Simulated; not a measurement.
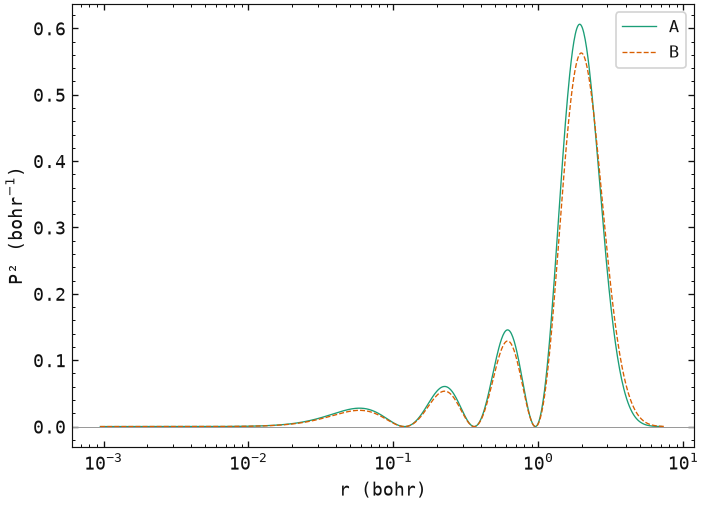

Two charge states of iodine were computed: I²⁺ in [Kr] 4d10 5s2 5p3; I⁺ in [Kr] 4d10 5s2 5p4. Method: scalar-relativistic Kohn-Sham, OLYP, spin-unpolarised, spherical densities, point nucleus; computed with the in-house radial solver.

The plot shows P² of the 5p orbital in both runs (large components where relativistic).

Assign A and B.

Answer. A is I²⁺ in [Kr] 4d10 5s2 5p3 (⟨r⟩ = 2.21 bohr, eigenvalue −24.4 eV); B is I⁺ in [Kr] 4d10 5s2 5p4 (⟨r⟩ = 2.32 bohr, eigenvalue −15.2 eV). Fewer electrons screen less, so the orbital shrinks.

Two timed runs behind this took 0.13 s of wall time each, on one thread (processor not recorded).
